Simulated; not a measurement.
# SiC (F-43m): projected density of states in Python

A script is to give a projected density of states; the system is SiC (F-43m).

All numbers are computed with an electronic-structure code through its Python package. Level of theory: DFT r2SCAN, plane waves, PAW.

**Measured values to compare with.**

From “Silicon carbide diodes for neutron detection”, 2020, arxiv:2009.14696, for a bulk crystal of SiC: band gap 2.39 eV.

The runs below are set against these values where they give the same quantity.

## 1. The system

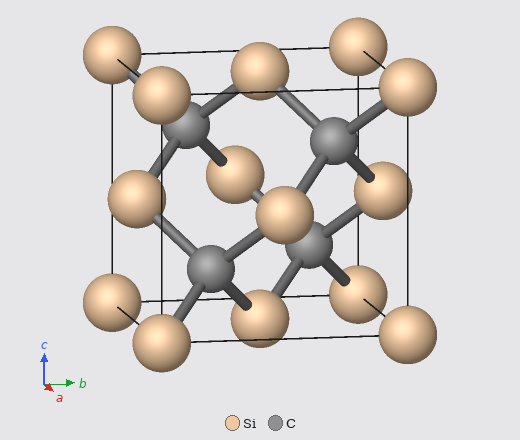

The structure that the script starts from, seen slightly off an axis (silicon light orange, carbon grey). The cell is the conventional one. Atoms on cell faces are repeated.

The script holds or builds the structure itself.

## 2. The code

sic_pdos.py

```python
"""Projected density of states of SiC."""

import dft as az
import numpy as np

lattice = az.Lattice.of(
    (0.0, 2.179, 2.179),
    (2.179, 0.0, 2.179),
    (2.179, 2.179, 0.0),
)
sites = [
    ("Si", (0.0, 0.0, 0.0)),
    ("C", (0.25, 0.25, 0.25)),
]
cell = az.Crystal(lattice=lattice)
for symbol, position in sites:
    cell = cell.atom(symbol, position)

base = (
    cell.calculation()
    .basis(500)
    .kpoints(7)  # the mesh must be finer for metals
    .occupations("fixed")
    .functional("r2SCAN")
    .scf(extra_bands=10)
    .density_of_states(projected=True, energy_step=0.1)
)
session = base.session()
planned = session.plan(threads=1)
out = planned.execute()
data = out.report

dos = out.density_of_states()
energy = np.asarray(dos.energies_ev) - dos.fermi_ev
curves = {}
for site in out.projected_density_of_states().sites:
    for shell in site.shells:
        weight = sum(np.sum(curve.g_bin_mean_per_ev, axis=0) for curve in shell.curves)
        name = f"{site.species} {shell.label}"
        curves[name] = curves.get(name, 0) + weight

print("E-EF   " + " ".join(f"{name:>8s}" for name in curves))
for e in np.arange(-8, 4 + 0.1, 0.5):
    print(f"{e:5.1f}  " + " ".join(f"{np.interp(e, energy, g):8.3f}" for g in curves.values()))
```

## 3. What the engine is handed

The engine receives this input:

```yaml
crystal:
  lattice:
    - [0.0, 2.179, 2.179]
    - [2.179, 0.0, 2.179]
    - [2.179, 2.179, 0.0]
  atoms:
    - { symbol: Si, position: [0.0, 0.0, 0.0] }
    - { symbol: C, position: [0.25, 0.25, 0.25] }
basis:
  ecutwfc: 500.0
kpoints:
  mp_grid:
    grid: [7, 7, 7]
hamiltonian:
  xc: r2scan
scf:
  n_extra_bands: 10
  occupations:
    method: fixed
output:
  dos:
    de: 0.1
    projected: true
```

## 4. The run

Launch:

```sh
$ python sic_pdos.py
```

Standard output:

```text
E-EF      Si 3S    Si 3P     C 2S     C 2P
 -8.0     0.053    0.073    0.012    0.134
 -7.5     0.335    0.199    0.061    0.626
 -7.0     0.121    0.102    0.057    0.281
 -6.5     0.071    0.074    0.054    0.200
 -6.0     0.043    0.054    0.045    0.148
 -5.5     0.028    0.086    0.034    0.177
 -5.0     0.046    0.207    0.039    0.389
 -4.5     0.057    0.237    0.042    0.470
 -4.0     0.047    0.186    0.030    0.405
 -3.5     0.038    0.289    0.024    0.573
 -3.0     0.033    0.314    0.022    0.681
 -2.5     0.028    0.306    0.019    0.753
 -2.0     0.019    0.272    0.015    0.782
 -1.5     0.014    0.237    0.009    0.833
 -1.0     0.007    0.115    0.005    0.550
 -0.5     0.001    0.041    0.001    0.289
  0.0     0.000    0.000    0.000    0.003
  0.5     0.000    0.000    0.000    0.000
  1.0     0.000    0.000    0.000    0.000
  1.5     0.000    0.000    0.000    0.000
  2.0     0.000    0.004    0.002    0.000
  2.5     0.001    0.032    0.017    0.004
  3.0     0.003    0.059    0.028    0.011
  3.5     0.007    0.099    0.041    0.025
  4.0     0.011    0.126    0.044    0.042
```

Run time: 3.6 s. Hardware: 1 thread of Arm Neoverse N1, shared host; peak memory 0.36 GiB.

Lines on the test bed's own set-up are left out of the output.

## 5. The run's own record

The report of the run holds:

```csv
item,value
SCF cycles in all,7
k-points solved,20
plane waves,531
bands,14
valence electrons,8
free energy (eV),-891.33092
Fermi level (eV),9.364
"lowest empty less highest filled level on the mesh, by band count (eV)",1.964
```

## 6. Density of states

From dos.tsv among the run's results, states per cell in windows of 2 eV from the Fermi level (on a coarse mesh the curve is spiky, and it ends where the bands solved end):

```csv
from,to,states
-10,-8,0.09
-8,-6,1.35
-6,-4,1.12
-4,-2,2.07
-2,0,1.38
0,2,0.00
2,4,0.26
4,6,1.25
6,8,1.06
```

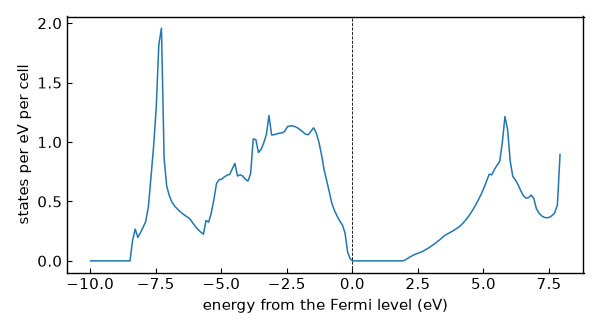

Density of states.

## 7. Summary of results

```
       quantity                             value
    free energy  -891.3309 eV (-445.6655 eV/atom)
gap on the mesh                           1.96 eV
```

On the mesh the gap is 1.96 eV; the true edges may lie between its points. Measured gap of SiC: 2.39 eV (quoted in “Silicon carbide diodes for neutron detection”, 2020, arxiv:2009.14696). This calculation gives 1.96 eV (-17.8 %). 2 values of this kind are on record in papers (2.39 to 2.4 eV); this one was drawn at random among those near their median. Semilocal functionals underestimate gaps, which is the main cause of such a shortfall; excitons and temperature, left out, lower measured gaps and so can't explain it. Along an axis with an odd division the mesh misses the point at one half; a gap read on a finite mesh is an upper bound on this functional's gap. The Fermi level of a run with fixed occupations marks the highest occupied state on its mesh, not mid-gap. The crystal has a gap of about 1.96 eV on the mesh; bins of finite width blur the band edges. Curves are summed over the cell's atoms. Only shells that the potentials hold have channels, so projections don't add up to the total, least of all where a shell is missing (p of most metals); heights and places of peaks move with the mesh. The density of states is complete only as far up as bands were computed.
